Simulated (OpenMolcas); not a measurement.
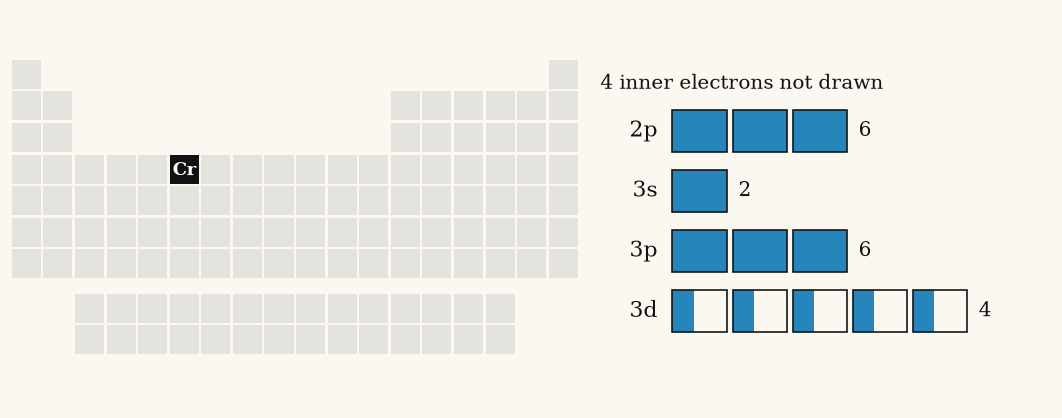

Left, the place of chromium in the periodic table; right, the outer shells of the leading configuration of the lowest level: a box for each of the 2l + 1 orbitals, shaded by the share of the shell that is filled, with the electron count at the right.

**Multiconfigurational calculation: Cr²⁺ (part 1 of 2)**

- system: Cr²⁺, among 6 point charges of −2.2 e at 1.83 Å, tetragonal octahedron (D4h), axial distortion 1.15, whose field is part of the energies.
- method: state-averaged CASSCF, active space 4 electrons in the shell 3d, basis ANO-RCC-VDZP, DKH2 scalar Hamiltonian, spin-orbit coupling by RASSI with atomic mean-field integrals (OpenMolcas)

## Input
```
&GATEWAY
Coord
1

Cr 0.0 0.0 0.0
Basis=ANO-RCC-VDZP
Group=XYZ
NoMove
AngMom=0.0 0.0 0.0
AMFI
XField
3 Angstrom 0
1.830000 0.000000 0.000000 -2.200000
0.000000 1.830000 0.000000 -2.200000
0.000000 0.000000 2.104500 -2.200000
&SEWARD
&RASSCF
FileOrb=start.orb
Symmetry=1
Spin=5
nActEl=4 0 0
Inactive=3 6
Ras2=5 0
CIRoot=5 5 1
SDav=5
CIMx=300
Iter=120 100
PrWF=0.3
OrbListing=Nothing
MaxOrb=0
SupSym
1
10 4 5 6 7 8 11 12 13 14 15
0
>>> COPY $Project.JobIph JOB001
&RASSCF
FileOrb=start.orb
Symmetry=1
Spin=3
nActEl=4 0 0
Inactive=3 6
Ras2=5 0
CIRoot=45 45 1
SDav=45
CIMx=300
Iter=120 100
PrWF=0.3
OrbListing=Nothing
MaxOrb=0
SupSym
1
10 4 5 6 7 8 11 12 13 14 15
0
>>> COPY $Project.JobIph JOB002
&RASSCF
FileOrb=start.orb
Symmetry=1
Spin=1
nActEl=4 0 0
Inactive=3 6
Ras2=5 0
CIRoot=50 50 1
SDav=50
CIMx=300
Iter=120 100
PrWF=0.3
OrbListing=Nothing
MaxOrb=0
SupSym
1
10 4 5 6 7 8 11 12 13 14 15
0
>>> COPY $Project.JobIph JOB003
&RASSI
NrOfJobIphs=3 5 45 50
1 2 3 4 5
1 2 3 4 5 6 7 8 9 10 11 12 13 14 15 16 17 18 19 20 21 22 23 24 25 26 27
28 29 30 31 32 33 34 35 36 37 38 39 40 41 42 43 44 45
1 2 3 4 5 6 7 8 9 10 11 12 13 14 15 16 17 18 19 20 21 22 23 24 25 26 27
28 29 30 31 32 33 34 35 36 37 38 39 40 41 42 43 44 45 46 47 48 49 50
IphNames
JOB001
JOB002
JOB003
EJob
SpinOrbit
DIPRint=1.0
SOCoupling=1000.0
Subsets=2
Property=9
'ANGMOM' 1 'ANGMOM' 2 'ANGMOM' 3 'MLTPL  1' 1 'MLTPL  1' 2 'MLTPL  1' 3
'AMFI' 1 'AMFI' 2 'AMFI' 3
SOProperty=3
'ANGMOM' 1 'ANGMOM' 2 'ANGMOM' 3
```

The file start.orb holds starting orbitals from an earlier step. A driver script formed the levels outside the program, from RASSI's spin-orbit matrix and the active-space energies, averaged over the components of each term or state.

Hardware: 1 thread of Arm Neoverse V1, 24 GiB of memory available, shared host.

Launched with:
```bash
OMP_NUM_THREADS=1 MOLCAS_MEM=1689 MOLCAS_PROJECT=a pymolcas a.inp > a.log  # once for each step of the input, in one work folder
```

## Output (extracts)
```
--- SEWARD ---
Basis set label: CR.ANO-RCC...5S4P2D1F.

      Electronic valence basis set:
      ------------------
      Associated Effective Charge  24.000000 au
      Associated Actual Charge     24.000000 au
      Nuclear Model: Point charge

      Shell  nPrim  nBasis  Cartesian Spherical Contaminant
         s      21       5        X
         p      15       4        X
         d      10       2                 X
         f       6       1                 X
                  Relativistic Douglas-Kroll-Hess integrals:
                    - DKH order of Hamiltonian: 2
                    - DKH order of Properties : 0
                  Atomic mean-field integrals
--- RASSCF ---
Wave function specifications:
      -----------------------------

      Number of closed shell electrons          18
      Number of electrons in active shells       4
      Max number of holes in RAS1 space          0
      Max nr of electrons in RAS3 space          0
      Number of inactive orbitals                9
      Number of active orbitals                  5
      Number of secondary orbitals              20
      Spin quantum number                      2.0
      State symmetry                             1
Orbital specifications:
      -----------------------

      Symmetry species                           1   2
                                                ag  au
      Frozen orbitals                            0   0
      Inactive orbitals                          3   6
      Active orbitals                            5   0
      RAS1 orbitals                              0   0
      RAS2 orbitals                              5   0
      RAS3 orbitals                              0   0
      Secondary orbitals                         7  13
      Deleted orbitals                           0   0
      Number of basis functions                 15  19
      Number of CSFs                             5
      Number of root(s) required                 5
      Iter CI   SX   CI       RASSCF       Energy    max ROT     max BLB   max BLB  Level Ln srch  Step   QN
          iter iter root      energy       change     param      element    value   shift minimum  type update
 Nr of preliminary CI iterations:   1
      Total energies have been shifted. Add                -1000.00 au
        1   1    7    0   -56.12537280    0.00E+00  -1.77E-01*   8  15 1  1.87E-01*  0.00   0.00    SX    NO
        2   1    7    0   -56.16584412   -4.05E-02*  1.03E-01*   6  12 2  1.73E-01*  0.00   0.00    SX    NO
        3   1    7    0   -56.17254406   -6.70E-03* -7.59E-02    4  10 2 -1.28E-01*  0.00   0.00    SX    NO
        4   1    7    0   -56.17968525   -7.14E-03*  6.28E-02    6  12 2  1.07E-01*  0.00   0.00    SX    NO
        5   1    7    0   -56.18219490   -2.51E-03* -2.59E-02    5  11 2 -8.77E-02*  0.00   0.54    LS   YES
        6   1    6    0   -56.19031420   -8.12E-03* -4.23E-03    4  10 2 -7.00E-03*  0.00   1.13    QN   YES
        7   1    5    0   -56.19042451   -1.10E-04*  6.54E-05    6  12 2  7.99E-04*  0.00   0.97    QN   YES
        8   1    4    0   -56.19042484   -3.34E-07* -3.08E-05    3  10 1  1.03E-04*  0.00   1.14    QN   YES
        9   1    3    0   -56.19042485   -8.81E-09  -3.02E-06    4  11 1  2.69E-06   0.00   1.03    QN   YES
      Convergence after  9 iterations
       10   1    3    0   -56.19042485   -2.96E-11  -3.02E-06    5  11 2 -4.36E-07   0.00   1.03    QN   YES
      Natural orbitals and occupation numbers for root  1
      sym 1:   0.000000   1.000000   1.000000   1.000000   1.000000
      Natural orbitals and occupation numbers for root  2
      sym 1:   1.000000   1.000000   0.000000   1.000000   1.000000
      Natural orbitals and occupation numbers for root  3
      sym 1:   0.000000   1.000000   1.000000   1.000000   1.000000
::    RASSCF root number  1 Total energy:  -1056.23689855
::    RASSCF root number  2 Total energy:  -1056.19901343
::    RASSCF root number  3 Total energy:  -1056.18666069
::    RASSCF root number  4 Total energy:  -1056.16477579
::    RASSCF root number  5 Total energy:  -1056.16477579
--- RASSCF ---
Wave function specifications:
      -----------------------------

      Number of closed shell electrons          18
      Number of electrons in active shells       4
      Max number of holes in RAS1 space          0
      Max nr of electrons in RAS3 space          0
      Number of inactive orbitals                9
      Number of active orbitals                  5
      Number of secondary orbitals              20
      Spin quantum number                      1.0
      State symmetry                             1
Orbital specifications:
      -----------------------

      Symmetry species                           1   2
                                                ag  au
      Frozen orbitals                            0   0
      Inactive orbitals                          3   6
      Active orbitals                            5   0
      RAS1 orbitals                              0   0
      RAS2 orbitals                              5   0
      RAS3 orbitals                              0   0
      Secondary orbitals                         7  13
      Deleted orbitals                           0   0
      Number of basis functions                 15  19
      Number of CSFs                            45
      Number of root(s) required                45
      Iter CI   SX   CI       RASSCF       Energy    max ROT     max BLB   max BLB  Level Ln srch  Step   QN
          iter iter root      energy       change     param      element    value   shift minimum  type update
 Nr of preliminary CI iterations:   1
      Total energies have been shifted. Add                -1000.00 au
        1   1    4    0   -56.05655394    0.00E+00  -2.03E-02    6  13 1 -1.75E-02*  0.00   0.00    SX    NO
        2   1    7    0   -56.05735539   -8.01E-04* -1.39E-02    5  11 2 -2.68E-02*  0.00   0.00    SX    NO
        3   1    6    0   -56.05751094   -1.56E-04* -1.30E-02    5  11 2  1.92E-02*  0.00   0.00    SX    NO
        4   1    6    0   -56.05760379   -9.29E-05* -1.12E-02    6  10 2 -1.75E-02*  0.00   0.00    SX    NO
        5   1    6    0   -56.05768305   -7.93E-05*  5.10E-03    6  10 2  1.52E-02*  0.00   0.54    LS   YES
        6   1    5    0   -56.05792337   -2.40E-04*  1.10E-04    6  10 2  3.24E-04*  0.00   1.02    QN   YES
        7   1    3    0   -56.05792348   -1.10E-07*  1.69E-06    3  10 1 -5.66E-06   0.00   1.01    QN   YES
        8   1    3    0   -56.05792348   -4.21E-11  -2.60E-07    3  10 1 -1.34E-06   0.00   1.18    QN   YES
      Convergence after  8 iterations
        9   1    3    0   -56.05792348   -6.82E-13  -2.60E-07    4  12 2 -5.12E-08   0.00   1.18    QN   YES
      Natural orbitals and occupation numbers for root  1
      sym 1:   0.029211   1.931413   0.042546   0.990055   1.006775
      Natural orbitals and occupation numbers for root  2
      sym 1:   0.042546   0.990055   0.029211   1.931413   1.006775
      Natural orbitals and occupation numbers for root  3
      sym 1:   0.007452   0.999814   0.298690   0.999814   1.694229
::    RASSCF root number  1 Total energy:  -1056.17271574
::    RASSCF root number  2 Total energy:  -1056.17271574
::    RASSCF root number  3 Total energy:  -1056.15679871
::    RASSCF root number  4 Total energy:  -1056.14446520
::    RASSCF root number  5 Total energy:  -1056.13911505
::    RASSCF root number  6 Total energy:  -1056.13522838
::    RASSCF root number  7 Total energy:  -1056.13225686
::    RASSCF root number  8 Total energy:  -1056.13225686
::    RASSCF root number  9 Total energy:  -1056.12523991
::    RASSCF root number 10 Total energy:  -1056.12523991
::    RASSCF root number 11 Total energy:  -1056.12145402
::    RASSCF root number 12 Total energy:  -1056.12103365
::    RASSCF root number 13 Total energy:  -1056.10437869
::    RASSCF root number 14 Total energy:  -1056.09876194
::    RASSCF root number 15 Total energy:  -1056.09518636
::    RASSCF root number 16 Total energy:  -1056.09468953
::    RASSCF root number 17 Total energy:  -1056.09381152
::    RASSCF root number 18 Total energy:  -1056.09381152
::    RASSCF root number 19 Total energy:  -1056.08683166
::    RASSCF root number 20 Total energy:  -1056.08683166
::    RASSCF root number 21 Total energy:  -1056.08594421
::    RASSCF root number 22 Total energy:  -1056.07115814
::    RASSCF root number 23 Total energy:  -1056.07115814
::    RASSCF root number 24 Total energy:  -1056.06279053
::    RASSCF root number 25 Total energy:  -1056.06177590
::    RASSCF root number 26 Total energy:  -1056.05676044
::    RASSCF root number 27 Total energy:  -1056.05447418
::    RASSCF root number 28 Total energy:  -1056.05447418
::    RASSCF root number 29 Total energy:  -1056.04639358
::    RASSCF root number 30 Total energy:  -1056.04383061
--- RASSCF ---
Wave function specifications:
      -----------------------------

      Number of closed shell electrons          18
      Number of electrons in active shells       4
      Max number of holes in RAS1 space          0
      Max nr of electrons in RAS3 space          0
      Number of inactive orbitals                9
      Number of active orbitals                  5
      Number of secondary orbitals              20
      Spin quantum number                      0.0
      State symmetry                             1
Orbital specifications:
      -----------------------

      Symmetry species                           1   2
                                                ag  au
      Frozen orbitals                            0   0
      Inactive orbitals                          3   6
      Active orbitals                            5   0
      RAS1 orbitals                              0   0
      RAS2 orbitals                              5   0
      RAS3 orbitals                              0   0
      Secondary orbitals                         7  13
      Deleted orbitals                           0   0
      Number of basis functions                 15  19
      Number of CSFs                            50
      Number of root(s) required                50
      Iter CI   SX   CI       RASSCF       Energy    max ROT     max BLB   max BLB  Level Ln srch  Step   QN
          iter iter root      energy       change     param      element    value   shift minimum  type update
 Nr of preliminary CI iterations:   1
      Total energies have been shifted. Add                -1000.00 au
        1   1    4    0   -55.99234767    0.00E+00  -9.69E-03    6  13 1 -8.72E-03*  0.00   0.00    SX    NO
        2   1    6    0   -55.99253965   -1.92E-04* -5.69E-03    4  12 2 -1.31E-02*  0.00   0.00    SX    NO
        3   1    6    0   -55.99257397   -3.43E-05*  5.37E-03    4  12 2  9.54E-03*  0.00   0.00    SX    NO
        4   1    6    0   -55.99259603   -2.21E-05* -4.68E-03    4  12 2 -8.79E-03*  0.00   0.00    SX    NO
        5   1    6    0   -55.99261425   -1.82E-05* -2.17E-03    4  12 2  7.71E-03*  0.00   0.53    LS   YES
        6   1    4    0   -55.99267751   -6.33E-05*  2.73E-05    4  12 2  6.80E-05   0.00   1.01    QN   YES
        7   1    3    0   -55.99267752   -8.47E-09   1.06E-06    3  10 1 -5.51E-06   0.00   1.02    QN   YES
      Convergence after  7 iterations
        8   1    3    0   -55.99267752   -2.55E-11   1.06E-06    3  10 1 -1.07E-06   0.00   1.02    QN   YES
      Natural orbitals and occupation numbers for root  1
      sym 1:   0.362932   1.733801   0.106096   1.733801   0.063369
      Natural orbitals and occupation numbers for root  2
      sym 1:   0.043327   1.899802   0.062196   0.978764   1.015911
      Natural orbitals and occupation numbers for root  3
      sym 1:   0.978764   0.062196   1.899802   1.015911   0.043327
::    RASSCF root number  1 Total energy:  -1056.13172821
::    RASSCF root number  2 Total energy:  -1056.12923381
::    RASSCF root number  3 Total energy:  -1056.12923381
::    RASSCF root number  4 Total energy:  -1056.11343370
::    RASSCF root number  5 Total energy:  -1056.11311956
::    RASSCF root number  6 Total energy:  -1056.10149003
::    RASSCF root number  7 Total energy:  -1056.09529977
::    RASSCF root number  8 Total energy:  -1056.09529977
::    RASSCF root number  9 Total energy:  -1056.08743281
::    RASSCF root number 10 Total energy:  -1056.08586896
::    RASSCF root number 11 Total energy:  -1056.07824217
::    RASSCF root number 12 Total energy:  -1056.07824217
::    RASSCF root number 13 Total energy:  -1056.07726920
::    RASSCF root number 14 Total energy:  -1056.05995728
::    RASSCF root number 15 Total energy:  -1056.05715483
::    RASSCF root number 16 Total energy:  -1056.04884678
::    RASSCF root number 17 Total energy:  -1056.04877329
::    RASSCF root number 18 Total energy:  -1056.03985349
::    RASSCF root number 19 Total energy:  -1056.03985349
::    RASSCF root number 20 Total energy:  -1056.02836447
::    RASSCF root number 21 Total energy:  -1056.02409550
::    RASSCF root number 22 Total energy:  -1056.02409550
::    RASSCF root number 23 Total energy:  -1056.02371211
::    RASSCF root number 24 Total energy:  -1056.01639257
::    RASSCF root number 25 Total energy:  -1056.01568948
::    RASSCF root number 26 Total energy:  -1056.00889615
::    RASSCF root number 27 Total energy:  -1056.00889615
::    RASSCF root number 28 Total energy:  -1055.99752442
::    RASSCF root number 29 Total energy:  -1055.99237551
::    RASSCF root number 30 Total energy:  -1055.99237551
```

(Continued in part 2.) Outcome of the run: converged.

Time and hardware: the OpenMolcas run behind this needed 23 s of wall time on one thread of Arm Neoverse V1. The machine was shared, so the time is rough.
